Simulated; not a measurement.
# MgO: what the fields show

Input

```
crystal:
  lattice:
    - [3.255403447, 0.0, 0.0]
    - [-1.6277017235, 2.8192620847, 0.0]
    - [0.0, 0.0, 10.4160299547]
  atoms:
    - { symbol: Mg, position: [0.2399086642, 0.5481959499, 0.9695925587] }
    - { symbol: Mg, position: [0.0654820608, 0.083037026, 0.2209429155] }
    - { symbol: Mg, position: [-0.0654820608, -0.083037026, 0.7209429155] }
    - { symbol: Mg, position: [0.7600913358, 0.4518040501, 0.4695925587] }
    - { symbol: O, position: [0.2630525951, 0.5775444947, 0.7799203897] }
    - { symbol: O, position: [0.0864954121, 0.109683808, 0.5295423161] }
    - { symbol: O, position: [-0.0864954121, -0.109683808, 0.0295423161] }
    - { symbol: O, position: [0.7369474049, 0.4224555053, 0.2799203897] }
basis:
  ecutwfc: 520.0
kpoints:
  mp_grid: { grid: [9, 9, 4] }
hamiltonian:
  xc: pbesol
  pseudopotentials: { kind: paw, paw: { folder: soft_1 } }
scf:
  occupations: { method: gaussian, width: 0.05 }
output:
  forces: true
  stress: true
  eigenvalues: true
  write_density: true
  write_potential: true
  elf: true
  volumetric_format: npy
```

Launched as:

```sh
dft run input.yaml --threads 2 --pin off --max-ram 4096MiB --backend cpu --events-out ev --progress --plain --runs-dir out
```

Below, planes, directions and counts refer to the conventional cell (a = 3.26 Å, b = 10.42 Å, c = 3.26 Å, α = 90.00°, β = 120.00°, γ = 90.00°).

Space group P2₁; a point of a scan over the structure, not its minimum; a structure from a database of computed crystals, not necessarily the ambient phase; not relaxed (largest force 0.5 eV/Å); PAW files of the earlier set (soft_1).

Computed with DFT PBEsol, scalar-relativistic, plane waves, PAW.

The density is the valence pseudo-density of a PAW calculation; it isn't the true density close to the nuclei.

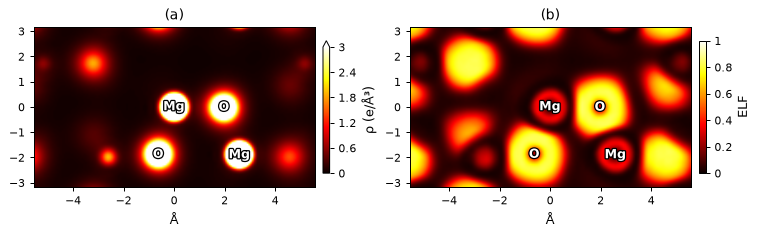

Figure 1. (a) valence charge density (pseudo); (b) electron localisation function on the (101) plane of the conventional cell.

### What does the map show?

- The section cuts through Mg and O sites.
- Atoms just off the plane (Mg, 0.6 Å away and O, 0.6 Å away) can leave unmarked features too.
- Mg–O (1.99 Å): ρ at the midpoint is about 0.44 e/Å³; the ELF peaks at about 0.85 in the valence shell of O, 0.7 Å from its nucleus, and is about 0.35 at the midpoint; a largely ionic contact.
- Between the atoms the lowest density in this plane is 0.02 e/Å³.

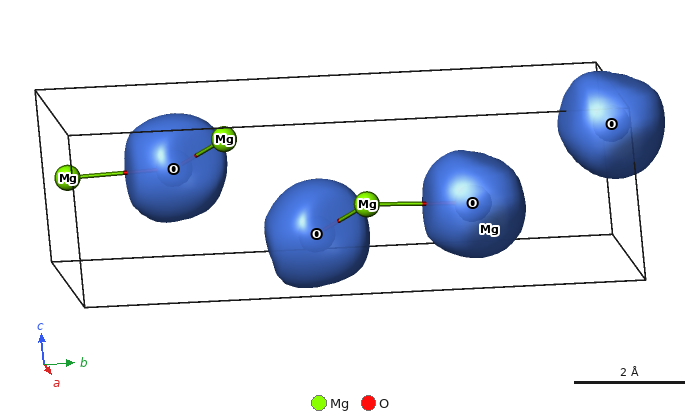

Figure 2. Isosurface of the ELF at 0.65 (blue), seen slightly off an axis. Core shells and regions of very low density are left out. Sticks mark near contacts.

### What do the ELF domains correspond to?

The surface consists of four regions wrapped around O (the valence shell of each), counted in one cell of 8 atoms. Any copies at cell faces, edges or corners count once. Along the contacts the grid gives the following. Mg–O (1.96 Å): the ELF peaks at about 0.85 in the valence shell of O, 0.7 Å from its nucleus, and is about 0.35 at the midpoint; a largely ionic contact. Mg–O (2.00 Å): the ELF peaks at about 0.85 in the valence shell of O, 0.6 Å from its nucleus, and is about 0.35 at the midpoint; a closed-shell, largely ionic contact.

### Does the calculation make it a metal, or give it a gap?

It is gapped, with a Kohn–Sham gap of 3.1 eV on the k-point mesh, an upper bound to the gap of this method.

Cost: the PBEsol single point behind this (8 atoms in its input) took 62 s of wall time on 2 threads of Arm Neoverse N1, with a peak memory of 0.65 GiB. The host was shared with other jobs. The program was a development build.
